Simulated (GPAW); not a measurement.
# What local fields do to BN

BN, hexagonal, space group P6₃/mmc (No. 194), a = 2.479 Å and c = 5.789 Å. GPAW computed the response with LDA, in the random-phase approximation with local fields, on a mesh of 18 × 18 × 6 k-points, with Lorentzian lines of 0.20 eV full width, widened afterwards by a Gaussian of 0.43 eV to dampen the ripples of the k-mesh. The field points along the optic axis.

An outer field makes the electrons answer unevenly within the cell, and that unevenness acts back on them. Leaving it out gives the dashed curve.

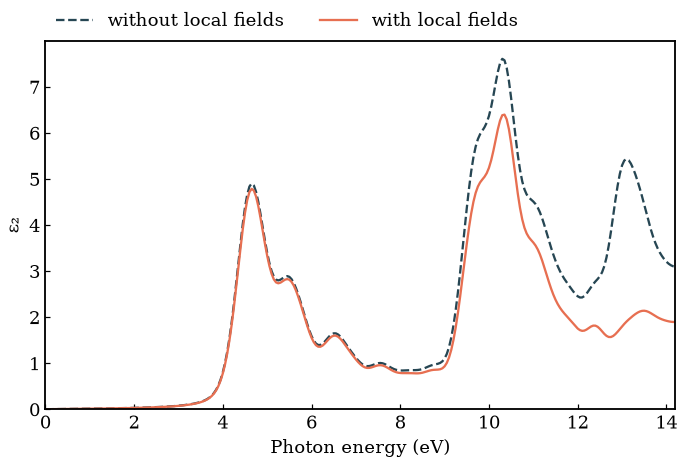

Local fields take the electrons' dielectric constant ε∞ from 3.97 to 3.62, a change of −8.8 %. Over the range shown they shrink the area under ε₂ by 22 %. The tallest peak of ε₂ stays near 10.4 eV while its height goes from 7.61 to 6.40.

Weak waves in the curves can still stem from the k-mesh. Excitons are missing, so measured absorption is stronger near its onset. The smallest gap of all, 3.80 eV on the mesh, is indirect; the weak absorption that sets in there needs phonons and is missing here. LDA as a rule gives too small gaps, so direct absorption probably starts at a higher energy in the real crystal.

Measured cost of this study's runs, whether or not they are used above (GPAW, LDA, BN, 4 atoms, cutoff 450 eV), all on 1 thread of Arm Neoverse V2, shared host:

| run | k-mesh | local-field cutoff | wall time |
| --- | --- | --- | --- |
| SCF | 12×12×4 | – | 9.9 s |
| states at fixed density | 18×18×6 | – | 70 s |
| dielectric function | 18×18×6 | 60 eV | 9.9 s |

Each time is that of one step. Some steps read the files of earlier runs, which need not all be listed here.
